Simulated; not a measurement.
**Run report: MnSe, single-point calculation**

System: MnSe (2 atoms in the cell).
Method: DFT PBE, spin-orbit coupling, plane waves, PAW.

The structure derives from an entry of the Crystallography Open Database. It belongs to a series of runs on one base structure; here: spin-orbit coupling, moments along [1, 1, 0]. Figures and captions count atoms from 1; the log counts them from 0 in places.

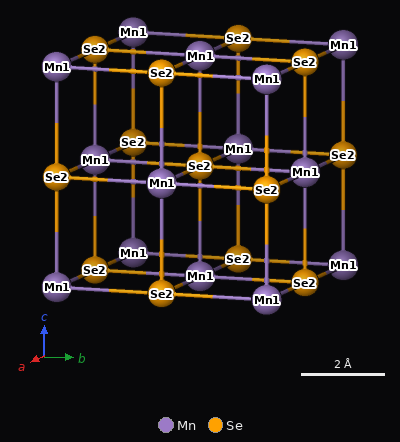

Figure 1. The structure as given in the input (ball-and-stick view of the cell 4 times as large as that of the calculation, set on its symmetry axes, seen slightly off an axis; atoms are numbered from 1 in the order of the input).

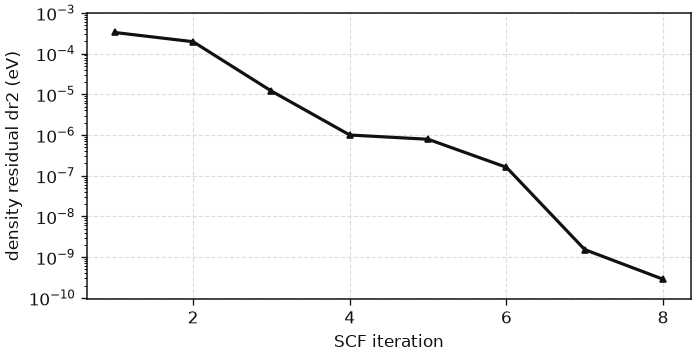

Figure 2. Convergence of the self-consistent field: density residual dr2 against the SCF iteration. The residual falls at every step.

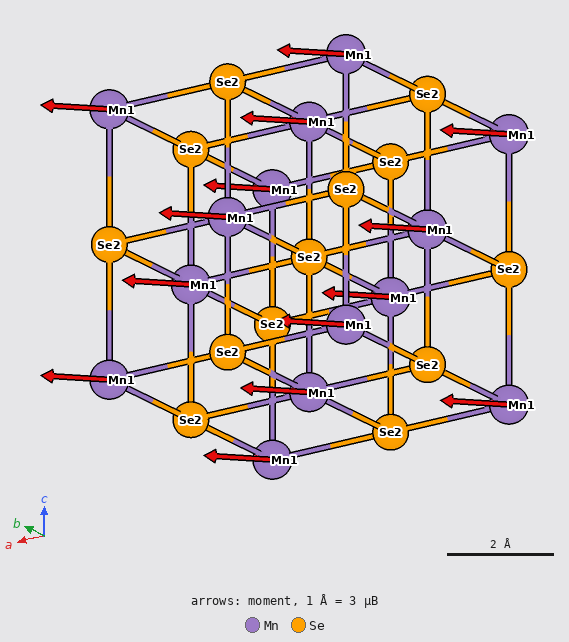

Figure 3. Magnetic moments of the sites as red arrows (ball-and-stick view of the cell 4 times as large as that of the calculation, set on its symmetry axes, seen at an oblique angle; atoms are numbered from 1 in the order of the input); small moments hardly show. Site moments: Mn1 (4.02 μB); Se2 (0.15 μB). They are counted near the atoms and needn't add up to the moment of the cell.

The input that produced these results follows, with the program's output.

Input
```yaml
crystal:
  lattice:
    - [0.0, 2.7239995766, 2.7239995766]
    - [2.7239995766, 0.0, 2.7239995766]
    - [2.7239995766, 2.7239995766, 0.0]
  atoms:
    - { symbol: Mn, position: [0.0, 0.0, 0.0], spin: 4.72, spin_axis: [1.0, 1.0, 0.0] }
    - { symbol: Se, position: [0.5, 0.5, 0.5] }
basis:
  ecutwfc: 420
  ecutrho_ratio: 4
kpoints:
  mp_grid: { grid: [10, 10, 10] }
hamiltonian:
  xc: pbe
scf:
  occupations: { method: gaussian, width: 0.05 }
  lower_state_search: "off"
  convergence: { dr2_threshold: 1.0e-09 }
output:
  forces: true
  stress: true
  eigenvalues: true
  populations: true
magnetization:
  noncollinear: true
  spin_orbit: true
checkpoint:
  read: start.run
  write: ck
  compress: false
  write_wavefunctions: false
  write_every: 100000
```

Launched with:
```bash
dft run input.yaml --threads 4 --pin off --max-ram 9216MiB --backend cpu --events-out ev --progress --plain --runs-dir out
```

What the program printed
```
Warning: output.stress: scf.convergence.dr2_threshold = 1e-9 eV is looser than the 2e-10 eV advised for a printed stress (1e-10 eV for each atom of the cell: 2). What an SCF threshold leaves in a stress goes as its square root, and in the free energy as the threshold itself, and one threshold admits the most on a small cell: of the crystals measured, under no hybrid functional and no lock of the moments, on runs that ended without the residual-converged pass, on stresses that held no estimate of that error, the worst erred by over 100 MPa in a component at 1e-7 eV an atom and by under 5 at 1e-10. Set scf.convergence.dr2_threshold to 2e-10 eV or tighter. The threshold is an SCF's pass mark: one that does not reach it within its budget of iterations ends unconverged, or closes short of it on a stop that the run arms, and scf.convergence.dr2_threshold's page says what that costs each kind of run
Warning: checkpoint.read: spin treatment differs: saved collinear, current noncollinear; the saved charge density seeds this run and the saved magnetisation is carried along the axis that this deck's starting moments share; the saved density holds an absolute magnetisation of 4.8e0 μB; saved orbitals and DFT+U occupations are not carried; the saved PAW projector densities are carried along that axis
Engine: dft, x86_64-unknown-linux-gnu
Pseudopotentials: kind: paw_fr
Pseudopotential: Mn, paw_fr, valence charge 15, recommended cutoff 420 eV (normal), Mn.paw#standard-fr
Pseudopotential: Se, paw_fr, valence charge 16, recommended cutoff 420 eV (normal), Se.paw#standard-fr
Functional definition: PBE
  parameter kappa = 0.804
  parameter beta = 0.06672455060314922
  exchange = pbe_x(kappa = kappa, mu = beta*pi^2/3)
  correlation = pbe_c(beta = beta)
Crystal: 2 atoms, lattice volume = 40.425 Å³
Basis set: ecut = 420 eV, 749 PW (Γ), exchange–correlation on 54×54×54 points (8 copies of the dense FFT grid, shifted against one another)
Bands: 40, of which v1, the nominal top of the filled ones, is band 31 counted from 1 (30 counted from 0)
Symmetry: 4 space group operations + 4 with time reversal
Magnetic group: BNS 71.536 (UNI 634), of the structure as read, at distance tolerance 3.4e-5 Å
k-points: 171 of 1000 (time reversal used)
Projection manifold: j_resolved (fully-relativistic pseudo-atomic orbitals)
Non-local potential: Mn, projectors of the file, l = 0: 3, l = 1: 4, l = 2: 6, l = 3: 2
Non-local potential: Se, projectors of the file, l = 0: 2, l = 1: 4, l = 2: 6, l = 3: 2
PAW form: soft (Blöchl's): semilocal exchange-correlation on the pseudo side does not see the compensation charge
PAW one-centre angular grid: Mn, 590 points (default); XC on 64 Gauss nodes
PAW one-centre angular grid: Se, 590 points (default); XC on 96 Gauss nodes
Initial density: read from a saved state, or passed on in memory by an earlier SCF of this step, an earlier step, the calling program or the single point that the run made first
Starting moments: Σ|m| = 4.72 μB on 1 of 2 sites; this step starts from the density that it was given
Initial wavefunctions: pseudopotential atomic-orbital guess
Functional: x = pbe(κ = 0.804, μ = 0.2195149727645171), c = pbe(β = 0.06672455060314922)
iter 1 solved again at ethr=1.80e-6 eV; its pass at ethr=3.10e-3 eV (dr2=5.57e-4 eV) is discarded
SCF iter   1: F=—  HF=-9368.867923 eV  |F-HF|=—  |Δ(HF+E_count)|=         —  Δρ=2.21e-3  dr2=3.30e-4  dr2_m=3.99e-5  ethr=1.80e-6  |M|=4.75e0 ∫|m|=4.76e0 μB  |m|>n=0.0e0 m-floor=0.0e0 τ_xc=7.9e-15 mc-row=0.0e0  β_m=0.30  ⟨swp⟩=2.0  Hψ=47509  notcnv=0
preconditioner: auto → Kerker (q_TF=auto, 2.610 Å⁻¹)  [metal: Δε(μ)=0.015 eV  Ē_g=7.688 eV  σ=0.050 eV  W_gap=0.17  n_scr=14 (ndim 8)  ℏωp=21.1 eV  f_vac=0.000  D(μ)=0.72/eV (n_scr^D=0)]
spin=Noncollinear: Kerker preconditioning applied to the charge; magnetization (m_x, m_y, m_z) channels mix plain (no charge-response kernel on spin).
SCF iter   2: F=—  HF=-9368.867834 eV  |F-HF|=—  |Δ(HF+E_count)|=   8.92e-5  Δρ=1.62e-3  dr2=1.96e-4  dr2_m=2.03e-5  ethr=1.06e-6  |M|=4.75e0 ∫|m|=4.76e0 μB  |m|>n=0.0e0 m-floor=0.0e0 τ_xc=7.3e-4 mc-row=0.0e0  β_m=0.60  ⟨swp⟩=1.0  Hψ=6840  notcnv=0
SCF iter   3: F=—  HF=-9368.867807 eV  |F-HF|=—  |Δ(HF+E_count)|=   2.69e-5  Δρ=2.08e-4  dr2=1.20e-5  dr2_m=2.60e-6  ethr=6.34e-7  |M|=4.75e0 ∫|m|=4.76e0 μB  |m|>n=0.0e0 m-floor=0.0e0 τ_xc=3.0e-3 mc-row=0.0e0  β_m=0.61  ⟨swp⟩=2.0  Hψ=12385  notcnv=0
SCF iter   4: F=—  HF=-9368.867814 eV  |F-HF|=—  |Δ(HF+E_count)|=   6.89e-6  Δρ=7.28e-5  dr2=1.00e-6  dr2_m=1.10e-6  ethr=3.88e-8  |M|=4.75e0 ∫|m|=4.76e0 μB  |m|>n=0.0e0 m-floor=0.0e0 τ_xc=3.5e-3 mc-row=0.0e0  β_m=0.80  ⟨swp⟩=2.0  Hψ=9362  notcnv=0
SCF iter   5: F=—  HF=-9368.867817 eV  |F-HF|=—  |Δ(HF+E_count)|=   3.73e-6  Δρ=4.35e-5  dr2=7.86e-7  dr2_m=2.10e-7  ethr=3.23e-9  |M|=4.75e0 ∫|m|=4.76e0 μB  |m|>n=0.0e0 m-floor=0.0e0 τ_xc=4.3e-3 mc-row=0.0e0  β_m=0.77  ⟨swp⟩=2.0  Hψ=12149  notcnv=0
SCF iter   6: F=—  HF=-9368.867817 eV  |F-HF|=—  |Δ(HF+E_count)|=   1.07e-7  Δρ=2.29e-5  dr2=1.61e-7  dr2_m=4.67e-8  ethr=2.53e-9  |M|=4.75e0 ∫|m|=4.76e0 μB  |m|>n=0.0e0 m-floor=0.0e0 τ_xc=4.7e-3 mc-row=0.0e0  β_m=0.88  ⟨swp⟩=2.0  Hψ=11810  notcnv=0
SCF iter   7: F=—  HF=-9368.867818 eV  |F-HF|=—  |Δ(HF+E_count)|=   1.40e-7  Δρ=6.06e-6  dr2=1.53e-9  dr2_m=7.13e-9  ethr=5.21e-10  |M|=4.75e0 ∫|m|=4.76e0 μB  |m|>n=0.0e0 m-floor=0.0e0 τ_xc=4.9e-3 mc-row=0.0e0  β_m=0.94  ⟨swp⟩=2.0  Hψ=11647  notcnv=0
SCF iter   8: F=-9368.867818 eV  HF=-9368.867818 eV  |F-HF|=7.82e-11  |Δ(HF+E_count)|=   2.00e-8  Δρ=1.19e-6  dr2=2.86e-10  dr2_m=3.15e-10  ethr=3.23e-12  |M|=4.75e0 ∫|m|=4.76e0 μB  |m|>n=0.0e0 m-floor=0.0e0 τ_xc=5.0e-3 mc-row=0.0e0  ⟨swp⟩=4.4  Hψ=24120  notcnv=0
SCF 1 converged in 8 iterations: F = -9368.867818 eV  dr2 = 2.86e-10
  greatest PAW one-centre occupation: 1.001 electrons in one spin orbital (limit 2), on the Mn atom at site 0 (counted from 0), in its partial waves of l = 1
SCF converged after 8 iterations
Magnetization: |M| = 4.7514 μB,  M = (+3.3597, +3.3597, +0.0000) μB
Absolute magnetization: 4.7516 μB (∫|m|, with the PAW one-centre terms)
  site 0: m = (+3.0343, +3.0343, -0.0000) μB, |m| = 4.2912 μB  (R = 1.12 Å)
  site 1: m = (+0.0863, +0.0863, -0.0000) μB, |m| = 0.1221 μB  (R = 1.12 Å)
Free energy (F): -9368.867818 eV
Harris-Foulkes:  -9368.867818 eV  (|F-HF|=7.82e-11)
Internal energy: -9368.866922 eV  (E = F + TS)
E sigma→0 (E₀):  -9368.867370 eV
Entropy (-TS):   -0.000895 eV (-0.448 meV/atom)
Fermi energy:    11.076640 eV
--- Per-component energies (eV) ---
  E_band       = -649.992695
  E_kinetic    = 417.791469
  E_local      = -4413.713113  (includes V_loc(G=0)·N_el)
  E_nonlocal   = -342.833380
  E_hartree    = 2009.880309
  E_xc         = -215.026064
  E_vxc        = -239.860836  (∫ρ·V_xc dr)
  E_paw        = -3219.251463  (= ΣΔE_a)
  E_vpaw       = -91.135693  (= ΣTr[D̂ρ^β])
  E_aug_tail   = -0.000546  (compensation charges beyond the density's cutoff)
  E_ewald      = -3605.714134
  E_smearing   = -0.000895  (= −TS)
  E_closure    = 0.000000  (closes the sum)
  Σ components = -9368.867818   (vs F -9368.867818, Δ=0.00e0)
--- Forces (eV/Å), atoms counted from 1 ---
  atom   1  Mn    -0.00000000     0.00000000     0.00000000
  atom   2  Se    -0.00000000    -0.00000000     0.00000000
  max |Σ_I F_I| component: 2.17e-18 eV/Å
--- Stress (GPa, compression-positive) ---
       -1.335684       0.004599       0.000000
        0.004599      -1.335684      -0.000000
        0.000000      -0.000000      -1.340327
  P = ⅓ Tr σ = -1.3372 GPa (-13.372 kbar)
--- Band table (eV; the first three rows and the last of 171) ---
  k-point 0: bands = ["-70.9625", "-66.3337", "-40.2165", "-39.8077", "-39.3018", "-37.3379", "-37.3332", "-37.3279", "-37.3232", "-36.4496", "-36.4450", "-36.4387", "-36.4341", "-36.4296", "-36.4243", "-35.5124", "-35.1101", "-34.7634", "-3.4103", "-3.1753", "7.6039", "7.6274", "7.6468", "7.7291", "7.7386", "9.3677", "9.4248", "9.7633", "9.8457", "9.9046", "9.9526", "11.3433", "11.3631", "11.3782", "11.4057", "11.4195", "12.0956", "13.1378", "19.3498", "19.3603"]
  k-point 1: bands = ["-70.9625", "-66.3337", "-40.2167", "-39.8080", "-39.3020", "-37.3379", "-37.3331", "-37.3279", "-37.3232", "-36.4495", "-36.4450", "-36.4388", "-36.4341", "-36.4296", "-36.4244", "-35.5125", "-35.1105", "-34.7635", "-3.3212", "-3.0906", "7.4748", "7.4886", "7.5132", "7.6786", "7.6973", "8.8778", "8.9148", "9.4176", "9.5644", "9.8002", "9.9734", "11.4332", "11.4401", "11.5205", "11.7846", "11.7924", "12.9083", "13.8525", "18.4166", "19.2300"]
  k-point 2: bands = ["-70.9624", "-66.3336", "-40.2171", "-39.8088", "-39.3025", "-37.3378", "-37.3330", "-37.3279", "-37.3232", "-36.4494", "-36.4449", "-36.4388", "-36.4341", "-36.4298", "-36.4245", "-35.5124", "-35.1114", "-34.7636", "-3.0710", "-2.8539", "6.6825", "7.0960", "7.1224", "7.5351", "7.7708", "7.7765", "8.3359", "8.8646", "9.0151", "10.2802", "10.4533", "11.6073", "11.6144", "11.6681", "12.4996", "12.5387", "13.9684", "14.9453", "17.6727", "18.2542"]
  k-point 170: bands = ["-70.9622", "-66.3334", "-40.2192", "-39.8094", "-39.3048", "-37.3376", "-37.3330", "-37.3277", "-37.3229", "-36.4493", "-36.4446", "-36.4387", "-36.4340", "-36.4291", "-36.4240", "-35.5161", "-35.1125", "-34.7675", "-2.1128", "-1.9173", "5.4476", "5.7786", "7.2247", "7.8458", "7.8470", "7.9177", "8.1393", "8.1455", "8.2128", "8.2129", "8.5431", "10.4124", "11.3125", "11.7504", "12.3447", "12.3770", "12.4122", "12.9107", "16.1012", "17.5916"]
--- Löwdin populations: 2 sites ---
  site symbol       q [e]
     0     Mn     14.0108
     1     Se     16.8433
  spilling = 0.004705 (of n_electrons = 31.000000)
```

Summary

| quantity | value |
| --- | --- |
| outcome | converged |
| space group (tolerance 0.01 Å) | Fm-3m (225) |
| electrons treated | 31 |
| free energy | −9368.8678 eV |
| Fermi energy | 11.077 eV |
| gap on the k-point mesh | none (metallic) |
| net moment of the cell | 4.75 μB |
| integrated absolute moment | 4.75 μB |
| pressure | −1.34 GPa |
| largest force (length of the vector) | under 0.001 eV/Å |
| hardware | 4 threads of Intel Xeon @ 2.50GHz (Skylake/Cascade Lake), 12 GiB of memory available, shared host |
| wall time | 28 s (CPU time 1.7 min) |
| peak memory | 0.94 GiB |

Remarks

The program warns: the SCF threshold is looser than advised for the printed stress.
